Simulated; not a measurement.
# Bands by layer and vacuum level of monolayer T-TiS2

How far below the vacuum do the levels of monolayer T-TiS2 lie, and where along the normal do they sit?

Method: DFT, PBEsol, plane-wave PAW, default files, scalar-relativistic.

The database entry behind the starting cell is an old determination (1949), so it need not match the best structure at ambient conditions.

## (1) Set-up

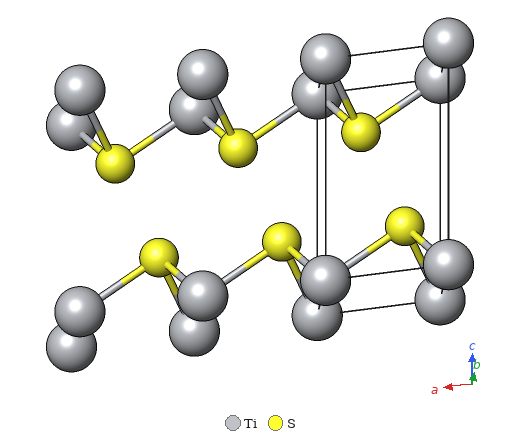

The cell as given, from a free direction (titanium light grey, sulfur yellow). 3×1×1 cells are drawn. Bonds to atoms that aren't drawn are left out. Some periodic images of atoms are drawn too.

## (2) The crystal that the slab is cut from

The crystal itself, as given and without relaxation, is the reference for what the surface changes.

File input.yaml:

```yaml
crystal:
  lattice:
    - [3.412, 0.0, 0.0]
    - [-1.706, 2.9548786777, 0.0]
    - [0.0, 0.0, 5.695]
  atoms:
    - { symbol: Ti, position: [0.0, 0.0, 0.0] }
    - { symbol: S, position: [0.6666666667, 0.3333333333, 0.75] }
    - { symbol: S, position: [0.3333333333, 0.6666666667, 0.25] }
kpoints:
  mp_grid: { grid: [12, 12, 6] }
scf:
  occupations: { method: fermi_dirac, width: 0.02 }
  n_extra_bands: 12
hamiltonian:
  xc: pbesol
  pseudopotentials: { kind: paw }
output:
  forces: true
  stress: true
  efg: { contact_densities: true }
  dos:
    projected: true
    de: 0.05
    e_range: [-30, 12]
    nscf_kmesh: { grid: [12, 12, 8] }
```

The run is started by

```console
> dft run input.yaml --threads 4 --pin off --max-ram 10240MiB --backend cpu --events-out ev --progress --plain --runs-dir out
```

Numbers of over 12 decimals in the logs are rounded to 6 here.

Output:

```text
scf.n_extra_bands = 12 over 12 filled bands (N_el = 24.0): the run solves 24 bands
Engine: dft, x86_64-unknown-linux-gnu
Pseudopotentials: kind: paw
Pseudopotential: Ti, paw, valence charge 12, recommended cutoff 420 eV (normal), Ti.paw
Pseudopotential: S, paw, valence charge 6, recommended cutoff 420 eV (normal), S.paw
Functional definition: PBEsol
  exchange = pbesol_x
  correlation = pbesol_c
Crystal: 3 atoms, lattice volume = 57.417 Å³
Basis set: ecut = 420 eV, 1123 PW (Γ), exchange–correlation on 48×48×80 points (8 copies of the dense FFT grid, shifted against one another)
Bands: 24, of which v1, the nominal top of the filled ones, is band 12 counted from 1 (11 counted from 0)
Symmetry: 12 space group operations
Space group: P-3m1 (ITA 164), of the structure as read, at distance tolerance 3.9e-5 Å
k-points: 100 of 864
Non-local potential: Ti, projectors of the file, l = 0: 3, l = 1: 2, l = 2: 3, l = 3: 1
Non-local potential: S, projectors of the file, l = 0: 2, l = 1: 2, l = 2: 2
PAW form: soft (Blöchl's): semilocal exchange-correlation on the pseudo side does not see the compensation charge
PAW frozen core: Ti, regenerated for the run's functional, and the local potential with it (the file was generated under x = pbe(κ = 0.804, μ = 0.219515), c = pbe(β = 0.066725))
PAW frozen core: S, regenerated for the run's functional, and the local potential with it (the file was generated under x = pbe(κ = 0.804, μ = 0.219515), c = pbe(β = 0.066725))
PAW one-centre angular grid: Ti, 590 points (default); XC on 64 Gauss nodes
PAW one-centre angular grid: S, 110 points (default); XC on 64 Gauss nodes
Initial density: superposition of atomic densities (neutral atoms: chi_scale 0, normalization atom), corrected by the library's trained network
Initial wavefunctions: pseudopotential atomic-orbital guess
Functional: x = pbesol(κ = 0.804, μ = 0.123457), c = pbesol(β = 0.046)
SCF iter   1: F=—  HF=-4247.724565 eV  |F-HF|=—  |Δ(HF+E_count)|=         —  Δρ=4.54e-3  dr2=1.30e-2  ethr=1.77e-3  ⟨swp⟩=5.8  Hψ=11739  notcnv=0  defer=46
preconditioner: auto → Kerker (q_TF=auto, 2.359 Å⁻¹)  [metal: Δε(μ)=0.011 eV  Ē_g=11.664 eV  σ=0.020 eV  W_gap=0.14  n_scr=10 (ndim 8)  ℏωp=19.6 eV  f_vac=0.009  D(μ)=0.76/eV (n_scr^D=2)]
SCF iter   2: F=—  HF=-4247.721719 eV  |F-HF|=—  |Δ(HF+E_count)|=   2.85e-3  Δρ=2.66e-3  dr2=5.37e-3  ethr=5.41e-5  ⟨swp⟩=2.0  Hψ=3724  notcnv=0  defer=675
SCF iter   3: F=—  HF=-4247.720628 eV  |F-HF|=—  |Δ(HF+E_count)|=   1.09e-3  Δρ=5.96e-4  dr2=2.69e-4  ethr=2.24e-5  ⟨swp⟩=2.0  Hψ=2962  notcnv=0  defer=675
SCF iter   4: F=—  HF=-4247.720649 eV  |F-HF|=—  |Δ(HF+E_count)|=   2.03e-5  Δρ=1.82e-4  dr2=3.14e-5  ethr=1.12e-6  ⟨swp⟩=2.0  Hψ=2526  notcnv=0  defer=675
SCF iter   5: F=—  HF=-4247.720650 eV  |F-HF|=—  |Δ(HF+E_count)|=   1.13e-6  Δρ=4.76e-5  dr2=5.47e-6  ethr=1.31e-7  ⟨swp⟩=2.1  Hψ=2324  notcnv=0  defer=675
SCF iter   6: F=—  HF=-4247.720651 eV  |F-HF|=—  |Δ(HF+E_count)|=   7.73e-7  Δρ=2.01e-5  dr2=9.76e-7  ethr=2.28e-8  ⟨swp⟩=2.6  Hψ=2264  notcnv=0  defer=675
SCF iter   7: F=-4247.720651 eV  HF=-4247.720651 eV  |F-HF|=6.62e-10  |Δ(HF+E_count)|=   7.92e-9  Δρ=3.77e-6  dr2=1.35e-8  ethr=4.17e-10  ⟨swp⟩=7.5  Hψ=11792  notcnv=0
SCF 1 converged in 7 iterations: F = -4247.720651 eV  dr2 = 1.35e-8
  greatest PAW one-centre occupation: 0.999 electrons in one spin orbital (limit 2), on the Ti atom at site 0 (counted from 0), in its partial waves of l = 0
NSCF: frozen V_eff on 131 k-points
SCF converged after 7 iterations
Free energy (F): -4247.720651 eV
Harris-Foulkes:  -4247.720651 eV  (|F-HF|=6.62e-10)
Internal energy: -4247.719756 eV  (E = F + TS)
E sigma→0 (E₀):  -4247.720203 eV
Entropy (-TS):   -0.000895 eV (-0.298 meV/atom)
Fermi energy:    7.711776 eV
--- Per-component energies (eV) ---
  E_band       = -215.432683
  E_kinetic    = 483.720808
  E_local      = -1567.925617  (includes V_loc(G=0)·N_el)
  E_nonlocal   = 64.320691
  E_hartree    = 639.582997
  E_xc         = -289.200834
  E_vxc        = -296.577102  (∫ρ·V_xc dr)
  E_paw        = -2189.379744  (= ΣΔE_a)
  E_vpaw       = -178.139416  (= ΣTr[D̂ρ^β])
  E_aug_tail   = 0.000126  (compensation charges beyond the density's cutoff)
  E_ewald      = -1389.101467
  E_core_change = 0.263283  (= ΣΔE_core)
  E_smearing   = -0.000895  (= −TS)
  E_closure    = -0.000000  (closes the sum)
  Σ components = -4247.720651   (vs F -4247.720651, Δ=0.00e0)
--- Forces (eV/Å), atoms counted from 1 ---
  atom   1  Ti    -0.00000000     0.00000000     0.00000000
  atom   2  S      0.00000000    -0.00000000     0.28227699
  atom   3  S     -0.00000000     0.00000000    -0.28227699
  max |Σ_I F_I| component: 1.85e-17 eV/Å
--- Stress (GPa, compression-positive) ---
       -4.043500       0.000000       0.000000
        0.000000      -4.043500      -0.000000
        0.000000      -0.000000      -2.561441
  P = ⅓ Tr σ = -3.5495 GPa (-35.495 kbar)
--- PAW observables at the nuclei: V_zz in 10²¹ V/m², potentials from the cell's mean, atoms counted from 1 ---
  atom   1  Ti V_zz =    -2.082536   η = 0.0000   by run symmetry: allowed
            electrostatic potential = -2524.846431 V   contact ρ = 56639.818500 e/Å³
  atom   2  S  V_zz =    -1.069245   η = 0.0000   by run symmetry: allowed
            electrostatic potential = -1633.624057 V   contact ρ = 19702.946330 e/Å³
  atom   3  S  V_zz =    -1.069245   η = 0.0000   by run symmetry: allowed
            electrostatic potential = -1633.624057 V   contact ρ = 19702.946330 e/Å³
--- Band table (eV; the first three rows and the last of 100) ---
  k-point 0: bands = [... 8 lower, 4.9536, 7.7116, 7.8111, 7.8111, 8.1912, 8.1912, 8.5942, 11.1839, ... 8 higher]
  k-point 1: bands = [... 8 lower, 4.9646, 7.0613, 7.7644, 7.7644, 8.1871, 8.1871, 8.8889, 11.2602, ... 8 higher]
  k-point 2: bands = [... 8 lower, 4.9872, 5.9705, 7.6753, 7.6753, 8.1775, 8.1775, 9.1302, 11.4136, ... 8 higher]
  k-point 99: bands = [... 8 lower, 3.8726, 4.6646, 5.5340, 5.5340, 8.8676, 9.1666, 9.1666, 11.3775, ... 8 higher]
```

The job ended after 8.2 s (4 threads of Intel Xeon at 2.70GHz, shared host; peak memory 0.49 GiB; 19 s of CPU time).

Reading the cycles: dr2 is the Hartree energy of the density residual (eV), the measure of convergence; HF is the Harris–Foulkes estimate of the energy, which meets the free energy F at convergence.

This step gave:

- free energy: -4247.7207 eV
- energy at zero smearing: -4247.7202 eV
- smearing term TS: 8.95e-4 eV
- Fermi energy: 7.712 eV
- symmetry operations: 12
- pressure: -3.549 GPa
- zero of energy: Fermi level
- share of occupied states in no projected shell: 0.0096 of the occupied states in the window
- DOS at the Fermi level: 0.2128 states/eV/cell

The DOS has structure finer than the step of the table below, so its rows give means over 2 eV, whole bins alone (the curve runs from -15.2 to 10.8 eV). Peaks (eV: height): total -11.8: 7.61, -2.7: 9.45, 1.6: 7.83, 1.8: 6.77; S 3p -4.4: 3.67, -2.7: 5.88, -1.4: 2.47, 3.3: 1.55; Ti 3d -2.7: 3.30, 0.7: 3.50, 1.6: 6.78, 1.8: 5.60; S 3s -11.8: 6.85; Ti 4s -13.2: 0.243, 8.2: 0.423, 9.4: 0.289, 10.2: 0.191.

* holds the states left over by the projection beside any projected weight of its own. The DOS by E, zero at the Fermi level; means over each step; values in states/eV/cell:

```tsv
E (eV)	total	S 3p	Ti 3d	S 3s	Ti 4s	Ti 4p*
-14	0.188	0.00355	5.0e-4	0.116	0.0673	5.9e-4
-12	1.81	0.0331	0.115	1.55	0.0992	0.0117
-10	0	0	0	0	0	0
-8	0	0	0	0	0	0
-6	0.160	0.110	0.0278	0.00282	0.0172	0.00137
-4	2.28	1.68	0.415	0.0596	0.0909	0.0373
-2	3.23	2.35	0.741	0.0587	0.0198	0.0545
0	1.31	0.432	0.825	0.0143	0.00863	0.0267
2	2.29	0.430	1.79	0.0171	0.0192	0.0338
4	1.74	0.627	0.966	0.0620	0.00630	0.0807
6	0.495	0.0215	0.00843	0.00588	0.0470	0.412
8	2.26	0.111	0.0337	0.0619	0.287	1.77
```

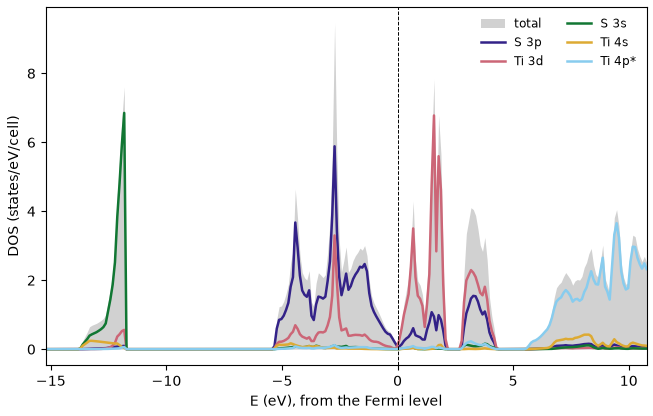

DOS against E.

Maxima picked by a test of local sharpness, so broad peaks and shoulders can be missing; peaks within 0.45 eV of a curve's cut are left out. Valence peaks, by row:

```tsv
photon energy (eV)	binding energy (eV)	height (% of the maximum within 13 eV)	main shell	its share (%)
21.2	4.35	57.74	S 3p	82.72
21.2	2.75	100	S 3p	69.31
21.2	1.65	58.31	S 3p	84.65
40.8	12	46.62	S 3s	70.74
40.8	4.35	36.2	Ti 3d	78.59
40.8	2.7	100	Ti 3d	89.42
60	12	46.36	S 3s	75.59
60	4.35	42.62	Ti 3d	53.84
60	2.7	100	Ti 3d	72.12
1487	12	100	S 3s	98.36
1487	4.35	19.44	S 3p	77.54
1487	2.75	28.16	S 3p	77.68
1487	1.65	18.77	S 3p	82.99
9252	12	100	S 3s	98.78
9252	4.4	5.63	S 3s	42.72
9252	2.7	6.169	S 3s	47.81
```

Recipe: projected DOS times atomic cross section and asymmetry factor (linear light, 0° from the polarisation), occupied states only, Fermi edge at 20 K, a Lorentzian width of 0.05 eV growing by 0.03 eV per eV of binding energy, and a resolution of 0.45 eV. Curves are cut 10 eV under the photon energy, above any shell that the free atom's threshold puts out of reach, or at the lower edge of the window: 10.9 eV at 21.2 eV, 15.2 eV at 40.8 eV, 15.2 eV at 60 eV, 15.2 eV at 1486.7 eV and 15.2 eV at 9251.7 eV. Matrix elements of the solid and inelastic losses aren't modelled, nor non-dipole terms, which matter above 3 keV.

Share of each shell in the spectrum's area (%), by photon energy:

```tsv
shell	21.2 eV	40.8 eV	60 eV	1486.7 eV	9251.7 eV
Ti 4s	0.2	0.9	0.7	2.5	4.8
Ti 3d	21.2	69.1	51.6	2.7	0.1
S 3s	0.0	18.9	18.6	65.1	90.0
S 3p	78.6	11.1	29.1	29.6	5.0
```

At this lattice the functional leaves a pressure of -3.5 GPa, which narrows the bands against the functional's own equilibrium. At the Fermi level the DOS is 0.21 states/eV a cell, and on the broadened curves Ti 3d holds 53 % of the total there.

## (3) Relaxation

System of this step: TiS2. The cell holds 3 atoms: 2 S and 1 Ti. Its edges and angles: a = 3.412 Å, b = 3.412 Å, c = 17.848 Å, α = 90.0°, β = 90.0°, γ = 120.0°. It derives from TiS2. How the cell was made: sheets cut from a layered crystal; 1 sheet. Regions: L1, 1 atom (1 S); L2, 1 atom (1 Ti); L3, 1 atom (1 S). Vacuum lies along c.

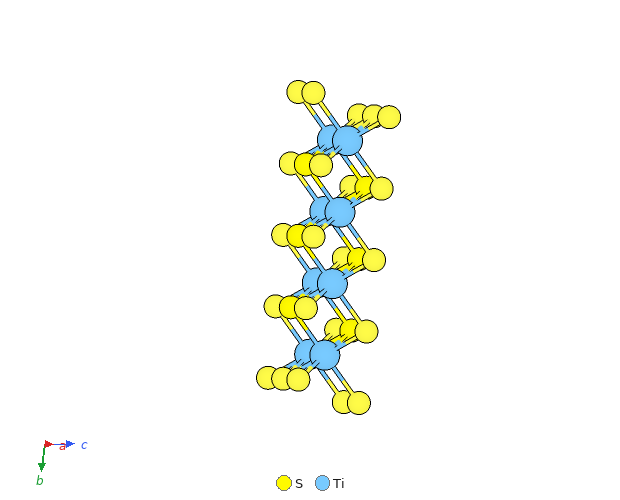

The cell of this step (sulfur yellow, titanium blue). 1×3×1 cells are drawn. Some periodic images of atoms are drawn too.

The cut or typed positions aren't at rest, and spectra shift with geometry, so the relaxation comes first. A dispersion term is on.

File input.yaml:

```yaml
crystal:
  lattice:
    - [3.412, 0.0, 0.0]
    - [-1.706, 2.954878678, 0.0]
    - [0.0, 0.0, 17.8475]
  atoms:
    - { symbol: S, position: [0.333333333, 0.666666667, 0.579773077] }
    - { symbol: Ti, position: [0.0, 0.0, 0.5] }
    - { symbol: S, position: [0.666666667, 0.333333333, 0.420226923] }
kpoints:
  mp_grid: { grid: [6, 6, 1] }
scf:
  occupations: { method: fermi_dirac, width: 0.02 }
  n_extra_bands: 8
hamiltonian:
  xc: pbesol
  pseudopotentials: { kind: paw }
  dispersion: d3bj
output:
  forces: true
  write_potential: true
  volumetric_format: []
relax:
  f_tol: 0.03
  max_steps: 45
```

Output:

```text
[...]
Crystal: 3 atoms, lattice volume = 179.939 Å³
Basis set: ecut = 420 eV, 3551 PW (Γ), exchange–correlation on 48×48×240 points (8 copies of the dense FFT grid, shifted against one another)
Bands: 20, of which v1, the nominal top of the filled ones, is band 12 counted from 1 (11 counted from 0)
Symmetry: 12 space group operations
[...]
k-points: 7 of 36
[...]
SCF iter   1: F=—  HF=-4248.245623 eV  |F-HF|=—  |Δ(HF+E_count)|=         —  Δρ=2.89e-3  dr2=1.89e-2  ethr=1.77e-3  ⟨swp⟩=8.7  Hψ=913  notcnv=0
[...]
SCF iter   6: F=-4248.242990 eV  HF=-4248.242990 eV  |F-HF|=7.01e-8  |Δ(HF+E_count)|=   3.86e-7  Δρ=5.27e-6  dr2=4.98e-8  ethr=8.06e-9  ⟨swp⟩=9.1  Hψ=925  notcnv=0
SCF 1 converged in 6 iterations: F = -4248.242990 eV  dr2 = 4.98e-8
[...]
relax step   1: F+E_penalty+E_count = -4248.24299036 eV  Δ(F+E_penalty+E_count) = +0.000e0 eV  max|allowed force component| = 3.231e-1 eV/Å  Δτ_max = 0.0000 Å  (6 SCF iters, dr2 threshold 2.25e-5 eV, accepted)
[...]
iter 1 solved again at ethr=1.83e-5 eV; its pass at ethr=3.10e-3 eV (dr2=4.38e-3 eV) is discarded
[...]
SCF iter   4: F=-4248.252803 eV  HF=-4248.252806 eV  |F-HF|=2.52e-6  |Δ(HF+E_count)|=   7.39e-7  Δρ=5.12e-5  dr2=5.57e-6  ethr=2.72e-8  ⟨swp⟩=12.4  Hψ=1146  notcnv=0
SCF 2 converged in 4 iterations: F = -4248.252803 eV  dr2 = 5.57e-6
relax step   2: F+E_penalty+E_count = -4248.25280316 eV  Δ(F+E_penalty+E_count) = -9.813e-3 eV  max|allowed force component| = 2.827e-2 eV/Å  Δτ_max = 0.0328 Å  (4 SCF iters, dr2 threshold 6.52e-6 eV, accepted)
[...]
SCF iter   3: F=-4248.252807 eV  HF=-4248.252807 eV  |F-HF|=2.19e-7  |Δ(HF+E_count)|=   2.17e-7  Δρ=5.85e-6  dr2=6.24e-8  ethr=4.17e-10  ⟨swp⟩=9.0  Hψ=944  notcnv=0
SCF 3 converged in 3 iterations: F = -4248.252807 eV  dr2 = 6.24e-8
relax step   3: F+E_penalty+E_count = -4248.25280693 eV  Δ(F+E_penalty+E_count) = -3.768e-6 eV  max|allowed force component| = 2.840e-2 eV/Å  Δτ_max = 0.0000 Å  (3 SCF iters, accepted)
NSCF: frozen V_eff on 7 k-points
the band table was solved once a step of the walk had ended and its energy, with any forces and stress, was formed, with the checks that follow a solve (1264 applications of the Hamiltonian). They found nothing against the state; the energy, forces and stress were not computed again (output.eigenvalues in the input reference)
WARN: The input density's exchange-correlation potential varies sharply where the density is thin. Do not read a vacuum level from v_tot or v_xc, or from such a field of the output density. On a cell that repeats whose density bears no net charge and no dipole along the vacuum's axis use v_es (v_loc + v_h of the components); under efield.dipole_correction with no amplitude use v_es + v_field, which holds any external [...]
SCF converged after 3 iterations
Free energy (F): -4248.252807 eV
[...]
Internal energy: -4248.250155 eV  (E = F + TS)
E sigma→0 (E₀):  -4248.251481 eV
Entropy (-TS):   -0.002652 eV (-0.884 meV/atom)
Fermi energy:    -1.449631 eV
[...]
--- Forces (eV/Å), atoms counted from 1 ---
  atom   1  S      0.00000000    -0.00000000     0.02839760
  atom   2  Ti     0.00000000     0.00000000     0.00000000
  atom   3  S     -0.00000000     0.00000000    -0.02839760
  max |Σ_I F_I| component: 4.63e-18 eV/Å
--- Band table (eV; the first three rows and the last of 7) ---
  k-point 0: bands = [... 8 lower, -4.3859, -2.8375, -1.4735, -1.4735, -1.0985, -1.0985, -0.3567, 2.2675, ... 4 higher]
  k-point 1: bands = [... 8 lower, -4.2753, -3.3275, -2.3979, -2.3727, -0.9546, -0.2513, 0.0668, 1.4947, ... 4 higher]
  k-point 2: bands = [... 8 lower, -4.7332, -4.2056, -2.9192, -2.8715, -1.2730, 0.0121, 0.3278, 1.9281, ... 4 higher]
  k-point 6: bands = [... 8 lower, -5.5914, -4.1278, -3.8709, -3.8709, -0.4578, 0.1338, 0.1338, 1.7968, ... 4 higher]
--- Relaxed structure (3 steps of the walk, 3 accepted, 0 SCFs on fresh bases) ---
  F+E_penalty+E_count = -4248.25280693 eV   max|allowed force component| = 2.840e-2 eV/Å
  atoms:
    - { symbol: S, position: [0.333333, 0.666667, 0.577936] }
    - { symbol: Ti, position: [0, 0.0, 0.5] }
    - { symbol: S, position: [0.666667, 0.333333, 0.422064] }
```

Wall time 2.8 s (4 threads); peak memory 0.47 GiB; 7.7 s of CPU time.

Step by step:

```tsv
step	energy less that of the first step (eV)	largest force component (eV/Å)
1	0.0000	0.3231
2	-0.0098	0.0283
3	-0.0098	0.0284
```

Forces are held to the 12 operations that the run works with; a distortion that breaks them can't arise in this run.

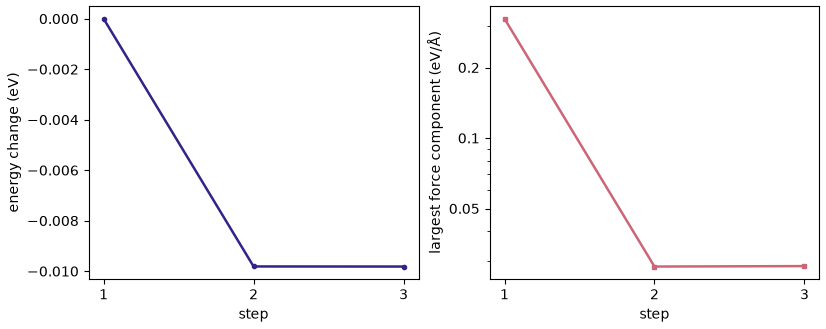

Energy and largest force along the relaxation.

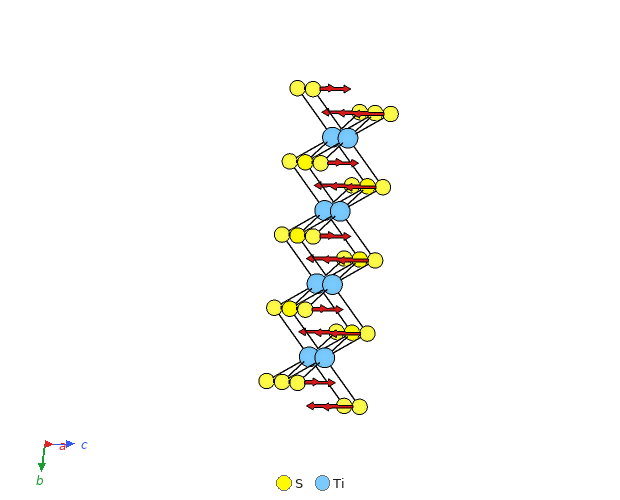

Displacements in the relaxation, exaggerated; the longest in the cell stands for 0.03 Å. 1×3×1 cells are drawn. Some periodic images of atoms are drawn too.

The atoms that moved most (Å):

```tsv
atom	dx	dy	dz	length
S1	0.000	0.000	-0.033	0.033
S3	0.000	0.000	0.033	0.033
```

The relaxed structure:

```xyz
3
Lattice="3.4120 0.0000 0.0000 -1.7060 2.9549 0.0000 0.0000 0.0000 17.8475" Properties=species:S:1:pos:R:3
S     0.0000    1.9699   10.3147
Ti    0.0000    0.0000    8.9238
S     1.7060    0.9850    7.5328
```

A gap read on the k-mesh alone can miss the band edges.

This step gave:

```
free energy                                                         : -4248.2528 eV
energy at zero smearing                                             : -4248.2515 eV
smearing term TS                                                    : 0.002652 eV
Fermi energy                                                        : -1.450 eV
gap on the k-mesh                                                   : 0.05780 eV
ionisation potential, upper face                                    : 5.791 eV
upper vacuum level less the lowest empty level (Kohn–Sham affinity) : 5.733 eV
ionisation potential, lower face                                    : 5.791 eV
```

The relaxation ends 3.3 meV an atom lower, with a largest force component of 0.028 eV/Å.

(Continued in part 2 of 3.)

[Logs are printed without paths, hosts, clocks, repeated set-up lines and the standing remarks that a program may print on its own settings, such as how far it seeks lower states.]

[Hosts, paths, dates, database ids (printed as entryN), source tags and the programs' standing remarks are cut or masked in the printed files.]

[Maps of the electrostatic potential energy from the program leave out the sawtooth potential of an applied field or a dipole correction, so their vacuum need not be flat; work functions include it.]
